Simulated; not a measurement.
## LiF (Fm-3m): Sc_Li, q = +1

Aim: the structure, spin and electronic states of Sc_Li in LiF (Fm-3m) with charge +1. The model is a cell of 54 host atoms with 1 Li taken out and 1 Sc put in.

Calculated with an electronic-structure code; plane-wave PAW DFT, PBEsol; relaxation and single points of a defect supercell at fixed charge in a uniform background.

## (1) Starting point

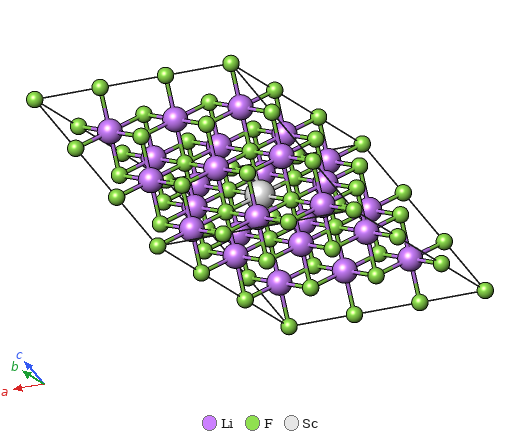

The starting structure, seen from a free direction (lithium purple, fluorine green, scandium white). Bonds to atoms that aren't drawn are left out. Some periodic images of atoms are drawn too.

The cell holds 54 atoms: 26 Li, 27 F and 1 Sc. Its edges and angles: a = 8.499 Å, b = 8.499 Å, c = 8.499 Å, α = 60.0°, β = 60.0°, γ = 60.0°. It derives from LiF (space group Fm-3m). Nearest the centre at fractional (0.667, 0.667, 0.333): Sc51 at 0.00 Å, F28 at 2.00 Å, F34 at 2.00 Å, F32 at 2.00 Å, F44 at 2.00 Å, F46 at 2.00 Å, F50 at 2.00 Å, Li13 at 2.83 Å. The cell carries charge +1.

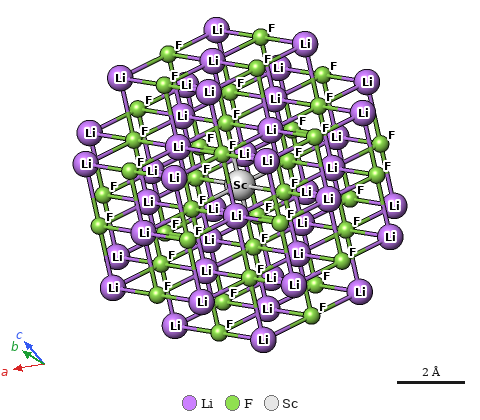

The atoms within 5 Å of the centre.

The host's dielectric constants go in as inputs: 2.09 for the electrons alone, 9.46 with the ions, from a response run on this crystal (DFPT, PBEsol) at that run's own cell.

The cell's shortest repeat is 8.5 Å.

Spin is on, and the cell's moment is fixed at 1 μB.

## (2) Geometry, PBEsol

Random displacements of about 0.05 Å break the site symmetry at the start, so that the relaxation can reach a distorted minimum if there is one. Forces are taken at one point at (¼, ¼, ¼). The cell holds 1 electron fewer than the neutral one, with a uniform background that keeps it neutral on the whole. The electron count is odd, so at least one spin is unpaired; this run locks the moment at 1 μB.

qp1_M1.relax/input.yaml reads:

```yaml
crystal:
  lattice:
    - [0.0, 6.00988155, 6.00988155]
    - [6.00988155, 0.0, 6.00988155]
    - [6.00988155, 6.00988155, 0.0]
  atoms:
    - { symbol: Li, position: [0.0, 0.0, 0.0] }
    - { symbol: F, position: [0.16666667, 0.16666667, 0.16666667] }
    - { symbol: Li, position: [0.0, 0.0, 0.33333333] }
    - { symbol: F, position: [0.16666667, 0.16666667, 0.5] }
    - { symbol: Li, position: [0.0, 0.0, 0.66666667] }
    - { symbol: F, position: [0.16666667, 0.16666667, 0.83333333] }
    - { symbol: Li, position: [0.0, 0.33333333, 0.0] }
    - { symbol: F, position: [0.16666667, 0.5, 0.16666667] }
    - { symbol: Li, position: [0.0, 0.33333333, 0.33333333] }
    - { symbol: F, position: [0.16666667, 0.5, 0.5] }
    - { symbol: Li, position: [0.0, 0.33333333, 0.66666667] }
    - { symbol: F, position: [0.16666667, 0.5, 0.83333333] }
    - { symbol: Li, position: [0.0, 0.66666667, 0.0] }
    - { symbol: F, position: [0.16666667, 0.83333333, 0.16666667] }
    - { symbol: Li, position: [0.0, 0.66666667, 0.33333333] }
    - { symbol: F, position: [0.16666667, 0.83333333, 0.5] }
    - { symbol: Li, position: [0.0, 0.66666667, 0.66666667] }
    - { symbol: F, position: [0.16666667, 0.83333333, 0.83333333] }
    - { symbol: Li, position: [0.33333333, 0.0, 0.0] }
    - { symbol: F, position: [0.5, 0.16666667, 0.16666667] }
    - { symbol: Li, position: [0.33333333, 0.0, 0.33333333] }
    - { symbol: F, position: [0.5, 0.16666667, 0.5] }
    - { symbol: Li, position: [0.33333333, 0.0, 0.66666667] }
    - { symbol: F, position: [0.5, 0.16666667, 0.83333333] }
    - { symbol: Li, position: [0.33333333, 0.33333333, 0.0] }
    - { symbol: F, position: [0.5, 0.5, 0.16666667] }
    - { symbol: Li, position: [0.33333333, 0.33333333, 0.33333333] }
    - { symbol: F, position: [0.5, 0.5, 0.5] }
    - { symbol: Li, position: [0.33333333, 0.33333333, 0.66666667] }
    - { symbol: F, position: [0.5, 0.5, 0.83333333] }
    - { symbol: Li, position: [0.33333333, 0.66666667, 0.0] }
    - { symbol: F, position: [0.5, 0.83333333, 0.16666667] }
    - { symbol: Li, position: [0.33333333, 0.66666667, 0.33333333] }
    - { symbol: F, position: [0.5, 0.83333333, 0.5] }
    - { symbol: Li, position: [0.33333333, 0.66666667, 0.66666667] }
    - { symbol: F, position: [0.5, 0.83333333, 0.83333333] }
    - { symbol: Li, position: [0.66666667, 0.0, 0.0] }
    - { symbol: F, position: [0.83333333, 0.16666667, 0.16666667] }
    - { symbol: Li, position: [0.66666667, 0.0, 0.33333333] }
    - { symbol: F, position: [0.83333333, 0.16666667, 0.5] }
    - { symbol: Li, position: [0.66666667, 0.0, 0.66666667] }
    - { symbol: F, position: [0.83333333, 0.16666667, 0.83333333] }
    - { symbol: Li, position: [0.66666667, 0.33333333, 0.0] }
    - { symbol: F, position: [0.83333333, 0.5, 0.16666667] }
    - { symbol: Li, position: [0.66666667, 0.33333333, 0.33333333] }
    - { symbol: F, position: [0.83333333, 0.5, 0.5] }
    - { symbol: Li, position: [0.66666667, 0.33333333, 0.66666667] }
    - { symbol: F, position: [0.83333333, 0.5, 0.83333333] }
    - { symbol: Li, position: [0.66666667, 0.66666667, 0.0] }
    - { symbol: F, position: [0.83333333, 0.83333333, 0.16666667] }
    - { symbol: Sc, position: [0.66666667, 0.66666667, 0.33333333], spin: 1.0 }
    - { symbol: F, position: [0.83333333, 0.83333333, 0.5] }
    - { symbol: Li, position: [0.66666667, 0.66666667, 0.66666667] }
    - { symbol: F, position: [0.83333333, 0.83333333, 0.83333333] }
  host:
    repeats: [3, 3, 3]
    atoms:
      - { symbol: Li, position: [0.0, 0.0, 0.0] }
      - { symbol: F, position: [0.5, 0.5, 0.5] }
total_charge: 1
basis:
  ecutwfc: 420
  xc_grid: 2
hamiltonian:
  xc: pbesol
  pseudopotentials: { kind: paw, paw: { folder: soft_1 }, xc_functional: pbe }
kpoints:
  mp_grid: { grid: [1, 1, 1], shift: [0.25, 0.25, 0.25] }
magnetization:
  spin_polarized: true
  initial_magnetization: 1
  spin_locking: { lock_magnetization: hard }
scf:
  occupations: { method: fixed }
  max_iter: 100
output:
  forces: true
  charged_corrections:
    epsilon: 2.09
    static_epsilon: 9.46
    defect_position: [0.666667, 0.666667, 0.333333]
relax:
  f_tol: 0.02
  max_steps: 80
  random_displacement: { amplitude: 0.05, seed: 594 }
checkpoint:
  write: "../qp1_M1.relax.run"
  compress: false
  write_wavefunctions: true
  write_every: 100000
```

The run is started by

```console
$ dft run input.yaml --threads 4 --pin off --max-ram 7536MiB --backend cpu --events-out ev --progress --plain --runs-dir out
```

Numbers of over 12 decimals in the logs are rounded to 6 here.

Log:

```text
[... repeated set-up lines and file paths are left out, and long positions are rounded to six places ...]
Engine: dft, aarch64-unknown-linux-gnu
Pseudopotentials: kind: paw
Pseudopotential: Li, paw, valence charge 3, recommended cutoff 420 eV (normal), soft_1/Li.paw
Pseudopotential: F, paw, valence charge 7, recommended cutoff 420 eV (normal), soft_1/F.paw
Pseudopotential: Sc, paw, valence charge 11, recommended cutoff 420 eV (normal), soft_1/Sc.paw
Functional definition: PBEsol
  exchange = pbesol_x
  correlation = pbesol_c
Crystal: 54 atoms, lattice volume = 434.138 Å³
Basis set: ecut = 420 eV, 8441 PW (Γ), exchange–correlation on 120×120×120 points (8 copies of the dense FFT grid, shifted against one another)
Bands: 193, of which v1, the nominal top of the filled ones, is band 139 counted from 1 (138 counted from 0)
Symmetry: 1 space group operations
k-points: 1
Non-local potential: Li, projectors of the file, l = 0: 3, l = 1: 2, l = 2: 1
Non-local potential: F, projectors of the file, l = 0: 2, l = 1: 2, l = 2: 1
Non-local potential: Sc, projectors of the file, l = 0: 3, l = 1: 2, l = 2: 3, l = 3: 1
PAW form: soft (Blöchl's): semilocal exchange-correlation on the pseudo side does not see the compensation charge
PAW frozen core: F, regenerated for the run's functional, and the local potential with it (the file was generated under x = pbe(κ = 0.804, μ = 0.219515), c = pbe(β = 0.066725))
PAW frozen core: Sc, regenerated for the run's functional, and the local potential with it (the file was generated under x = pbe(κ = 0.804, μ = 0.219515), c = pbe(β = 0.066725))
PAW one-centre angular grid: Li, 110 points (default); XC on 64 Gauss nodes
PAW one-centre angular grid: F, 110 points (default); XC on 64 Gauss nodes
PAW one-centre angular grid: Sc, 590 points (default); XC on 64 Gauss nodes
Initial density: superposition of atomic densities (chi_scale 0.1, normalization cell, long waves kept (reshape's long-wave potential 0.33 eV rms))
Starting moments: Σ|m| = 1 μB on 1 of 54 sites
Initial wavefunctions: pseudopotential atomic-orbital guess
Functional: x = pbesol(κ = 0.804, μ = 0.123457), c = pbesol(β = 0.046)
SCF iter   1: F=—  HF=-29096.957103 eV  |F-HF|=—  |Δ(HF+E_count)|=         —  Δρ=9.37e-2 (↑9.37e-2 ↓5.43e-2)  dr2=1.48e2  dr2_m=2.71e0  M=1.000 μB ∫|m|=4.909 μB  β_m=0.30  ethr=3.10e-3  ⟨swp⟩=4.0  Hψ=1148  notcnv=0  defer=101
preconditioner: auto → Resta (q_TF=auto, 2.531 Å⁻¹)  ε∞=3.0  [insulator: Δε(μ)=0.055 eV  Ē_g=18.560 eV  n_scr=112 (ndim 8)  ℏωp=26.3 eV  f_vac=0.000  ε∞_Penn≈3.0]
spin=Collinear: Resta preconditioning applied to the charge; magnetization (m = ρ↑ − ρ↓) channel mixes plain (no charge-response kernel on spin).
SCF iter   2: F=—  HF=-29086.380103 eV  |F-HF|=—  |Δ(HF+E_count)|=    1.06e1  Δρ=3.09e-2 (↑3.09e-2 ↓2.45e-2)  dr2=5.70e0  dr2_m=6.00e-1  M=1.000 μB ∫|m|=1.132 μB  β_m=0.30  ethr=3.10e-3  ⟨swp⟩=4.0  Hψ=700  notcnv=0  defer=101
SCF iter   3: F=—  HF=-29087.271289 eV  |F-HF|=—  |Δ(HF+E_count)|=   8.91e-1  Δρ=2.14e-2 (↑2.14e-2 ↓1.75e-2)  dr2=2.84e0  dr2_m=3.19e-1  M=1.000 μB ∫|m|=1.114 μB  β_m=0.65  ethr=2.06e-3  ⟨swp⟩=2.0  Hψ=408  notcnv=0  defer=103
SCF iter   4: F=—  HF=-29088.407121 eV  |F-HF|=—  |Δ(HF+E_count)|=    1.14e0  Δρ=4.63e-3 (↑4.63e-3 ↓4.39e-3)  dr2=2.23e-1  dr2_m=1.40e-3  M=1.000 μB ∫|m|=1.059 μB  β_m=0.60  ethr=1.03e-3  ⟨swp⟩=3.0  Hψ=621  notcnv=0  defer=103
SCF iter   5: F=—  HF=-29088.391148 eV  |F-HF|=—  |Δ(HF+E_count)|=   1.60e-2  Δρ=1.58e-3 (↑1.58e-3 ↓9.48e-4)  dr2=1.55e-2  dr2_m=1.55e-3  M=1.000 μB ∫|m|=1.052 μB  β_m=0.80  ethr=8.05e-5  ⟨swp⟩=2.0  Hψ=575  notcnv=0  defer=105
SCF iter   6: F=—  HF=-29088.401071 eV  |F-HF|=—  |Δ(HF+E_count)|=   9.92e-3  Δρ=6.62e-4 (↑6.62e-4 ↓5.30e-4)  dr2=3.25e-3  dr2_m=1.55e-4  M=1.000 μB ∫|m|=1.052 μB  β_m=0.73  ethr=5.61e-6  ⟨swp⟩=3.0  Hψ=570  notcnv=0  defer=105
SCF iter   7: F=—  HF=-29088.401245 eV  |F-HF|=—  |Δ(HF+E_count)|=   1.75e-4  Δρ=2.73e-4 (↑2.73e-4 ↓9.90e-5)  dr2=4.65e-4  dr2_m=6.98e-5  M=1.000 μB ∫|m|=1.052 μB  β_m=0.82  ethr=1.17e-6  ⟨swp⟩=2.0  Hψ=532  notcnv=0  defer=105
SCF iter   8: F=—  HF=-29088.401234 eV  |F-HF|=—  |Δ(HF+E_count)|=   1.14e-5  Δρ=1.33e-4 (↑1.33e-4 ↓3.94e-5)  dr2=9.67e-5  dr2_m=1.65e-5  M=1.000 μB ∫|m|=1.052 μB  β_m=0.91  ethr=1.68e-7  ⟨swp⟩=2.5  Hψ=567  notcnv=0  defer=105
SCF iter   9: F=—  HF=-29088.401227 eV  |F-HF|=—  |Δ(HF+E_count)|=   6.78e-6  Δρ=4.29e-5 (↑4.29e-5 ↓3.56e-5)  dr2=1.48e-5  dr2_m=5.24e-7  M=1.000 μB ∫|m|=1.052 μB  β_m=0.87  ethr=3.49e-8  ⟨swp⟩=2.5  Hψ=567  notcnv=0  defer=105
SCF iter  10: F=-29088.401223 eV  HF=-29088.401226 eV  |F-HF|=2.84e-6  |Δ(HF+E_count)|=   8.46e-7  Δρ=2.10e-5 (↑2.10e-5 ↓2.04e-5)  dr2=3.94e-6  dr2_m=2.89e-8  M=1.000 μB ∫|m|=1.052 μB  ethr=3.61e-9  ⟨swp⟩=3.5  Hψ=949  notcnv=0
SCF 1 converged in 10 iterations: F = -29088.401223 eV  dr2 = 3.94e-6
  greatest PAW one-centre occupation: 1.000 electrons in one spin orbital (limit 2), on the Li atom at site 46 (counted from 0), in its partial waves of l = 0
relax step   1: F+E_penalty+E_count = -29088.40122337 eV  Δ(F+E_penalty+E_count) = +0.000e0 eV  max|allowed force component| = 2.404e0 eV/Å  Δτ_max = 0.0000 Å  (10 SCF iters, dr2 threshold 1.00e-5 eV, accepted)
[... the SCF cycles and remarks between the steps are left out from here to the last step ...]
relax step   2: F+E_penalty+E_count = -29089.28237049 eV  Δ(F+E_penalty+E_count) = -8.811e-1 eV  max|allowed force component| = 9.269e-1 eV/Å  Δτ_max = 0.0807 Å  (6 SCF iters, dr2 threshold 1.00e-4 eV, accepted)
relax step   3: F+E_penalty+E_count = -29089.41619188 eV  Δ(F+E_penalty+E_count) = -1.338e-1 eV  max|allowed force component| = 6.183e-1 eV/Å  Δτ_max = 0.1519 Å  (7 SCF iters, dr2 threshold 5.37e-5 eV, accepted)
relax step   4: F+E_penalty+E_count = -29089.68499951 eV  Δ(F+E_penalty+E_count) = -2.688e-1 eV  max|allowed force component| = 1.745e-1 eV/Å  Δτ_max = 0.1185 Å  (8 SCF iters, dr2 threshold 5.68e-5 eV, accepted)
relax step   5: F+E_penalty+E_count = -29089.69455648 eV  Δ(F+E_penalty+E_count) = -9.557e-3 eV  max|allowed force component| = 1.809e-1 eV/Å  Δτ_max = 0.0402 Å  (10 SCF iters, dr2 threshold 2.42e-6 eV, accepted)
relax step   6: F+E_penalty+E_count = -29089.70256726 eV  Δ(F+E_penalty+E_count) = -8.011e-3 eV  max|allowed force component| = 4.211e-2 eV/Å  Δτ_max = 0.0159 Å  (6 SCF iters, dr2 threshold 2.61e-6 eV, accepted)
relax step   7: F+E_penalty+E_count = -29089.70362594 eV  Δ(F+E_penalty+E_count) = -1.059e-3 eV  max|allowed force component| = 5.794e-2 eV/Å  Δτ_max = 0.0197 Å  (10 SCF iters, accepted)
SCF iter   1: F=—  HF=-29089.703822 eV  |F-HF|=—  |Δ(HF+E_count)|=         —  Δρ=2.94e-4 (↑2.94e-4 ↓2.51e-4)  dr2=4.52e-4  dr2_m=2.40e-5  M=1.000 μB ∫|m|=1.062 μB  β_m=0.30  ethr=1.33e-6  ⟨swp⟩=4.0  Hψ=716  notcnv=0  defer=105
SCF iter   2: F=—  HF=-29089.703875 eV  |F-HF|=—  |Δ(HF+E_count)|=   5.30e-5  Δρ=2.15e-4 (↑2.15e-4 ↓1.77e-4)  dr2=2.41e-4  dr2_m=1.54e-5  M=1.000 μB ∫|m|=1.062 μB  β_m=0.65  ethr=1.63e-7  ⟨swp⟩=1.0  Hψ=402  notcnv=0  defer=99
SCF iter   3: F=—  HF=-29089.703949 eV  |F-HF|=—  |Δ(HF+E_count)|=   7.37e-5  Δρ=6.31e-5 (↑6.31e-5 ↓2.46e-5)  dr2=1.62e-5  dr2_m=3.61e-6  M=1.000 μB ∫|m|=1.061 μB  β_m=0.74  ethr=8.71e-8  ⟨swp⟩=2.0  Hψ=566  notcnv=0  defer=100
SCF iter   4: F=—  HF=-29089.704534 eV  |F-HF|=—  |Δ(HF+E_count)|=   5.86e-4  Δρ=4.20e-5 (↑4.20e-5 ↓1.72e-5)  dr2=5.80e-6  dr2_m=1.56e-6  M=1.000 μB ∫|m|=1.061 μB  β_m=0.87  ethr=5.85e-9  ⟨swp⟩=2.0  Hψ=564  notcnv=0  defer=99
SCF iter   5: F=—  HF=-29089.704536 eV  |F-HF|=—  |Δ(HF+E_count)|=   1.93e-6  Δρ=1.88e-5 (↑1.88e-5 ↓7.73e-6)  dr2=1.37e-6  dr2_m=2.95e-7  M=1.000 μB ∫|m|=1.061 μB  β_m=0.93  ethr=2.09e-9  ⟨swp⟩=2.0  Hψ=564  notcnv=0  defer=99
SCF iter   6: F=—  HF=-29089.704536 eV  |F-HF|=—  |Δ(HF+E_count)|=   2.72e-7  Δρ=5.00e-6 (↑5.00e-6 ↓3.49e-6)  dr2=1.81e-7  dr2_m=1.38e-8  M=1.000 μB ∫|m|=1.061 μB  β_m=0.97  ethr=4.96e-10  ⟨swp⟩=2.0  Hψ=560  notcnv=0  defer=99
iter 7 did not close the SCF: its close was put off for a magnetic moment that had not settled (scf_convergence_deferred on its scf_iter line)
SCF iter   7: F=-29089.704536 eV  HF=-29089.704536 eV  |F-HF|=6.73e-8  |Δ(HF+E_count)|=   2.42e-8  Δρ=3.65e-6 (↑3.65e-6 ↓2.98e-6)  dr2=9.48e-8  dr2_m=4.68e-9  M=1.000 μB ∫|m|=1.061 μB  β_m=0.88  ethr=3.61e-11  ⟨swp⟩=3.0  Hψ=948  notcnv=0
iter 8 did not close the SCF: its close was put off for a magnetic moment that had not settled (scf_convergence_deferred on its scf_iter line)
SCF iter   8: F=-29089.704536 eV  HF=-29089.704536 eV  |F-HF|=4.01e-9  |Δ(HF+E_count)|=   1.62e-8  Δρ=1.77e-6 (↑1.77e-6 ↓8.33e-7)  dr2=1.25e-8  dr2_m=2.52e-9  M=1.000 μB ∫|m|=1.061 μB  β_m=0.94  ethr=3.42e-11  ⟨swp⟩=1.0  Hψ=931  notcnv=0
SCF iter   9: F=-29089.704536 eV  HF=-29089.704536 eV  |F-HF|=7.64e-11  |Δ(HF+E_count)|=   1.88e-9  Δρ=7.84e-7 (↑7.84e-7 ↓1.71e-7)  dr2=1.74e-9  dr2_m=6.11e-10  M=1.000 μB ∫|m|=1.061 μB  ethr=4.52e-12  ⟨swp⟩=1.0  Hψ=958  notcnv=0
SCF 8 converged in 9 iterations: F = -29089.704536 eV  dr2 = 1.74e-9
relax step   8: F+E_penalty+E_count = -29089.70453641 eV  Δ(F+E_penalty+E_count) = -9.105e-4 eV  max|allowed force component| = 9.373e-3 eV/Å  Δτ_max = 0.0050 Å  (9 SCF iters, accepted)
NSCF: frozen V_eff on 1 k-points
the band table was solved once a step of the walk had ended and its energy, with any forces and stress, was formed, with the checks that follow a solve (1836 applications of the Hamiltonian). They found nothing against the state; [...]
SCF converged after 9 iterations
Stability checked in part: among states of this total moment the steps that led to this state did not find it unstable. No probe was made; neither looks for a lower state of another moment (fixed_total_moment; see scf.lower_state_search)
Magnetization: 1.0000 μB (139.0000 up, 138.0000 down)
Absolute magnetization: 1.0553 μB (∫|ρ↑−ρ↓|, with the PAW one-centre terms)
Spin contamination: 0.0011 ħ² per cell (⟨S²⟩ above its minimum at these occupations)
Per-site moments (μB) at R_I (Å): [(-2.35910025921323e-5, 0.814053), (1.488999395978388e-5, 0.801369), (5.280564821574478e-5, 0.824810), [... 51 left out ...]
Free energy (F): -29089.704536 eV
Harris-Foulkes:  -29089.704536 eV  (|F-HF|=7.64e-11)
Internal energy: -29089.704536 eV  (E = F + TS)
E sigma→0 (E₀):  -29089.704536 eV
Fermi energy:    9.109008 (↑ 9.109008, ↓ 1.473853) eV
--- Per-component energies (eV) ---
  E_band       = -3139.725442
  E_kinetic    = 6016.616618
  E_local      = -18081.224689  (includes V_loc(G=0)·N_el)
  E_nonlocal   = 2005.696677
  E_hartree    = 6286.081344
  E_xc         = -2388.970207
  E_vxc        = -3081.409566  (∫ρ·V_xc dr)
  E_paw        = -6910.514135  (= ΣΔE_a)
  E_vpaw       = -2571.593222  (= ΣTr[D̂ρ^β])
  E_aug_tail   = 0.025922  (compensation charges beyond the density's cutoff)
  E_ewald      = -16018.691045
  E_core_change = 1.274977  (= ΣΔE_core)
  E_smearing   = -0.000000  (= −TS)
  E_closure    = -0.000000  (closes the sum)
  E_deformation_potential = 16.352877  (in the stress; not in F)
  Σ components = -29089.704536   (vs F -29089.704536, Δ=0.00e0)
--- Forces (eV/Å), atoms counted from 1 ---
  atom   1  Li     0.00104216     0.00100326    -0.00193684
  atom   2  F      0.00037412    -0.00071813     0.00034957
  [... 25 atoms left out ...]
  atom  28  F      0.00115407    -0.00212811    -0.00937279
  [... 3 atoms left out ...]
  atom  32  F      0.00758373    -0.00117037    -0.00231690
  [... 1 atom left out ...]
  atom  34  F     -0.00258442    -0.00754727    -0.00151178
  atom  35  Li     0.00042427     0.00196824    -0.00081156
  [... 8 atoms left out ...]
  atom  44  F      0.00254084     0.00851731     0.00177660
  [... 1 atom left out ...]
  atom  46  F     -0.00728425     0.00194911     0.00263230
  atom  47  Li     0.00144311    -0.00048038    -0.00089594
  [... 2 atoms left out ...]
  atom  50  F     -0.00126312     0.00285657     0.00926711
  atom  51  Sc    -0.00070427     0.00026633    -0.00050101
  [... 1 atom left out ...]
  atom  53  Li     0.00196997     0.00275803    -0.00229007
  [... 1 atom left out ...]
  max |Σ_I F_I| component: 3.10e-6 eV/Å
--- Charged-cell corrections in eV (Makov–Payne, q = +1.000 e, ε = 9.460) ---
  F (periodic)     = -29089.704536  (uncorrected; the corrections below are reported, never added to it)
  E_corr1          = +0.290309  (monopole, q²α_M/2εL)
  F Makov-Payne    = -29089.414227  (F + E_corr1; no measured alignment; for a localised charge, not one spread in a band: unchecked)
  no potential alignment in this run, which stands beside a crystal: run the host's input off dft write-host-input, and read the two finished runs by dft place-levels (neither reads a slab, a wire or a sheet, whose cell leaves a vacuum)
--- Band table (eV) ---
  k-point 0 ↑: bands = ["-41.9095", "-38.6828", "-38.6727", "-38.6576", [... 185 left out ...] "18.6294", "18.7249", "18.8130", "18.9323"]
  k-point 0 ↓: bands = ["-41.2615", "-38.6826", "-38.6725", "-38.6574", [... 185 left out ...] "18.7073", "18.7459", "18.8324", "18.9520"]
--- Relaxed structure (8 steps of the walk, 8 accepted, 0 SCFs on fresh bases) ---
  F+E_penalty+E_count = -29089.70453641 eV   max|allowed force component| = 9.373e-3 eV/Å
  atoms:
    - { symbol: Li, position: [0.001981, 0.002510, -0.002521] }
    - { symbol: F, position: [0.166216, 0.166726, 0.166262] }
    [... 25 atoms left out ...]
    - { symbol: F, position: [0.495989, 0.496269, 0.506488] }
    [... 3 atoms left out ...]
    - { symbol: F, position: [0.489077, 0.846242, 0.157613] }
    [... 1 atom left out ...]
    - { symbol: F, position: [0.486710, 0.843957, 0.509394] }
    - { symbol: Li, position: [0.318897, 0.669424, 0.680124] }
    [... 8 atoms left out ...]
    - { symbol: F, position: [0.845595, 0.489439, 0.157674] }
    [... 1 atom left out ...]
    - { symbol: F, position: [0.843247, 0.487121, 0.509459] }
    - { symbol: Li, position: [0.668913, 0.319426, 0.680169] }
    [... 2 atoms left out ...]
    - { symbol: F, position: [0.836335, 0.837150, 0.160547] }
    - { symbol: Sc, position: [0.666171, 0.666709, 0.333529] }
    [... 1 atom left out ...]
    - { symbol: Li, position: [0.666550, 0.667080, 0.676307] }
    [... 1 atom left out ...]
```

Run time: 1.9 min. Hardware: 4 threads of Arm Neoverse N1, shared host; peak memory 1.3 GiB; 7.4 min of CPU time.

(Part 1 of 2 ends here.)

[Logs are printed without paths, hosts, clocks, repeated set-up lines and the standing remarks that a program may print on its own settings, such as how far it seeks lower states.]

[Hosts, paths, dates, database ids (printed as entryN), source tags and the programs' standing remarks are cut or masked in the printed files.]

[A defect's name tells the site on which it was built; relaxed atoms can leave that site.]

[For some hosts the program warned that the k-mesh of the response run may be too coarse for force constants and the static dielectric constant; such warnings are not shown here.]
